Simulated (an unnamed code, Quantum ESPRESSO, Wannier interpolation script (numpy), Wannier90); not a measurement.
# GaFe3: cost and accuracy of the Hall conductivities, part 2 of 2

Cheaper and tighter settings are run for GaFe3. Which results move, and what do they cost?

unnamed code; PBE, plane waves, spinors with spin–orbit coupling; Wannier interpolation.

So far. Step 8 (The state with spin–orbit coupling, the unnamed code): Against the run before, the free energy moves by -132 meV an atom.

**10. Interpolation on dense meshes**

Contents of berry.in:

```
seed = w
model = projections
fermi_energy = 17.66998
temperature = 300
threads = 16
electrons = 27
moments = -0.000 -0.000 -0.033  -0.000 -0.000 2.380  0.000 0.000 2.100  0.000 0.000 2.100
meshes = 30 30 30  65 65 65  95 95 95
reduce_mesh = true
outer_window = 7.17 64.74
frozen_window = 7.17 21.67
subspace_iterations = 15
spread_steps = 150
start = atomic
l_leaves_out = 6 7 8  # p shells of the metals
broadening = 0.05
plane = -0.5 -0.0 -0.5  1 0 0  0 0 1
plane_points = 61
node_window = 0.2
node_mesh = 10
tight_binding_limit = true
bands_file = bands.tsv
path = 0 0 0  0.5 0 0.5  0.625 0.25 0.625  0.375 0.375 0.75  0 0 0  0.5 0.5 0.5
check_window = 1.5
```

Command:

```sh
python berry.py berry.in
```

Run time: 8.2 min. Hardware: 16 threads of Arm Neoverse N1, shared host; peak memory 2.3 GiB.

Counting electrons on the dense mesh moves the Fermi energy by -23 meV from the typed one; the mesh and smearing of the self-consistent run and the miss of the model all enter. All sums of the script use the moved value.

The model follows the run's bands within 1.5 eV of the Fermi energy to 3.1 meV r.m.s. and 55 meV at worst, inside the 50 and 400 meV that were set as limits.

On the meshes from coarse to fine the Hall conductivity along the spin axis at 300 K reads -1139, -1146 and -1161 S/cm. The last step changes it by about 1 %, so at the Fermi energy the sum has settled for this model.

On the meshes from coarse to fine the spin Hall component z:xy at 300 K reads -416, -415 and -416 (hbar/e) S/cm. The last step changes it by under 1 %, so at the Fermi energy the sum has settled for this model.

**11. Trends**

```
                              run  Hall conductivity along the spin axis (S/cm)  spin Hall conductivity ((hbar/e) S/cm)  miss along the path near the Fermi energy, r.m.s. (eV)
 860 eV, SCF 5×5×5, Wannier 4×4×4                                         -1093                                    -417                                                 0.00856
 980 eV, SCF 6×6×6, Wannier 4×4×4                                         -1123                                    -415                                                 0.00904
1220 eV, SCF 8×8×8, Wannier 5×5×5                                         -1160                                    -416                                                 0.00308
```

The runs together. Table of anomalous Hall conductivity by shift of the Fermi energy, zero at the neutral filling:

```
shift of the Fermi energy (eV)  860 eV, SCF 5×5×5, Wannier 4×4×4 (S/cm)  980 eV, SCF 6×6×6, Wannier 4×4×4 (S/cm)  1220 eV, SCF 8×8×8, Wannier 5×5×5 (S/cm)
                          -1.4                                     -159                                     -191                                      -144
                          -1.2                                     -230                                     -328                                      -307
                          -1.0                                     -109                                     -142                                      -150
                          -0.8                                     -605                                     -782                                      -794
                          -0.6                                    -1364                                    -1076                                     -1068
                          -0.4                                     -768                                     -769                                      -772
                          -0.2                                     -267                                     -155                                      -125
                           0.0                                    -1093                                    -1123                                     -1160
                           0.2                                     -443                                     -453                                      -435
                           0.4                                     -283                                     -268                                      -275
                           0.6                                    -70.6                                    -38.9                                     -60.5
                           0.8                                    -38.9                                    -30.9                                     -24.8
                           1.0                                    -49.7                                      -50                                     -66.4
                           1.2                                   -0.900                                    -31.5                                     -29.0
                           1.4                                      807                                      656                                       630
```

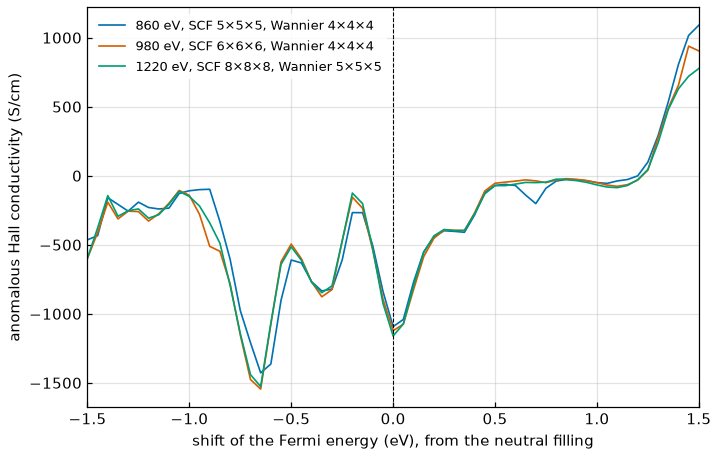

Anomalous Hall conductivity, plotted against shift of the Fermi energy.

**12. What came out**

| Property | Result |
| --- | --- |
| Hall conductivity along the spin axis, 860 eV, SCF 5×5×5, Wannier 4×4×4 | -1093 S/cm |
| Hall conductivity along the spin axis, 980 eV, SCF 6×6×6, Wannier 4×4×4 | -1123 S/cm |
| Hall conductivity along the spin axis, 1220 eV, SCF 8×8×8, Wannier 5×5×5 | -1160 S/cm |

What this shows: From the first to the last of the runs compared the Hall conductivity along the spin axis goes from -1093 to -1160 S/cm; the last two runs differ by about 37, less than the last mesh step of their own sums (78), so at the Fermi energy no effect of these settings is shown. The key l_leaves_out is set in some of the runs alone, so the orbital Hall values in their logs rest on different operators. The spin Hall value goes -417 → -415 → -416. Some of the Wannier steps also ran the program's own minimisation, which isn't used in the sums. Even the last cutoff lies under the one recommended for the potentials. The net moment goes 6.48 → 6.61 → 6.62 μB, and the miss along the path 8.6 → 9.0 → 3.1 meV. Only the intrinsic part is computed; wherever there are carriers, scattering adds side-jump and skew parts of either sign. The typed magnetic state was kept.

Computed beside measured (sizes) at 200 K:

```
                              run  computed (A/(m K))  measured  ratio
 860 eV, SCF 5×5×5, Wannier 4×4×4                1.42       5.2   0.27
 980 eV, SCF 6×6×6, Wannier 4×4×4                1.11       5.2   0.21
1220 eV, SCF 8×8×8, Wannier 5×5×5               0.818       5.2   0.16
```

Verdict: The last run gives 0.16 of the measured value, a clear miss. The computed Nernst values are in doubt, as told above, and sizes hide their signs. Measured values hold side-jump and skew-scattering parts, disorder and temperature, and differ between samples; the intrinsic part is sensitive to where the functional puts states near the Fermi energy.

[Logs and program files are shortened in this print: banners, set-up blocks, solver, clock and traceback lines can be left out without a mark of their own.]

[Logs are printed without paths, hosts, clocks, repeated set-up lines and the standing remarks that a program may print on its own settings, such as how far it seeks lower states.]

[Hosts, paths, dates, database ids (printed as entryN), source tags and the programs' standing remarks are cut or masked in the printed files.]

[Where a cell is said to come from a database of computed structures, the database is the Materials Project.]

[Lattice constants of own cells that a recipe calls measured were typed without a cited source.]

[This study's Quantum ESPRESSO runs used version 7.5.]
